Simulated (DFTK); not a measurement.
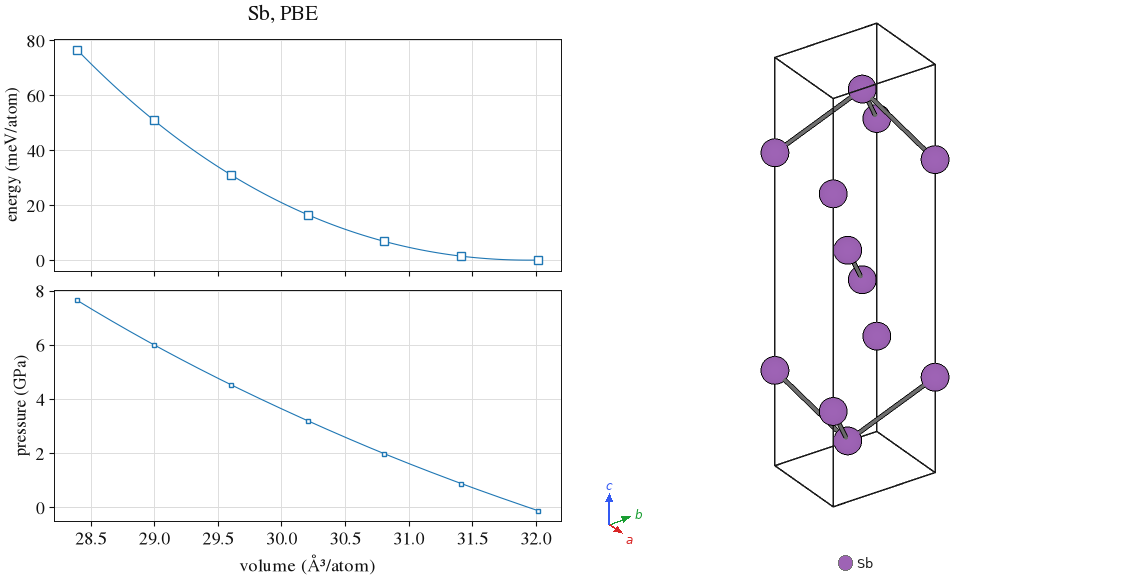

Plotted: energy and pressure against volume for Sb, space group R-3m (No. 166). The conventional cell is drawn beside the plot.

The given structure:
```xyz
2
Lattice="2.1542 1.2437 3.7580 -2.1542 1.2437 3.7580 0.0000 -2.4875 3.7580" Properties=species:S:1:pos:R:3 pbc="T T T"
Sb    0.0000    0.0000    8.6416
Sb    0.0000    0.0000    2.6324
```

Computed with DFTK 0.8.2: plane-wave DFT, no spin polarisation; energies at scaled volumes of the given cell, shape and fractions fixed, counted from the fit's minimum, third-order Birch-Murnaghan fit. Level: PBE.

- k mesh: 6×6×6
- occupations: Fermi–Dirac
- smearing width: 0.05 eV
- potentials: cp2k.nc.sr.pbe.v0_1.semicore.gth
- wave cutoff: 734.7 eV

> What equilibrium volume and bulk modulus follow from the curve?

A third-order Birch–Murnaghan fit gives V0 = 31.94 Å³/atom, B0 = 51.1 GPa and B′ = 4.0.

> Read off the course of the pressure.

It falls from 7.64 GPa at volume 28.39 Å³/atom to −0.12 GPa at 32.02 Å³/atom, and changes sign near 31.95 Å³/atom.

Note: the fit and the printed pressures don't fully agree, or the minimum lies near the end of the range; shape and atomic fractions are frozen while scaling, which makes layered, chain and framework solids too stiff.

The computed values:

```tsv
volume (Å³/atom)	energy (meV/atom)	pressure (GPa)
28.39	76.60	7.64
29.00	50.93	6.00
29.60	31.12	4.53
30.21	16.57	3.20
30.81	6.82	1.98
31.41	1.44	0.88
32.02	0.03	-0.12
```

The PBE equation of state behind this (2 atoms in its input) took 5.3 min on one thread of Intel Xeon 6975P-C (Granite Rapids). Launch command: `julia --threads=1 run.jl`. The host was shared with other jobs, which can slow a run.
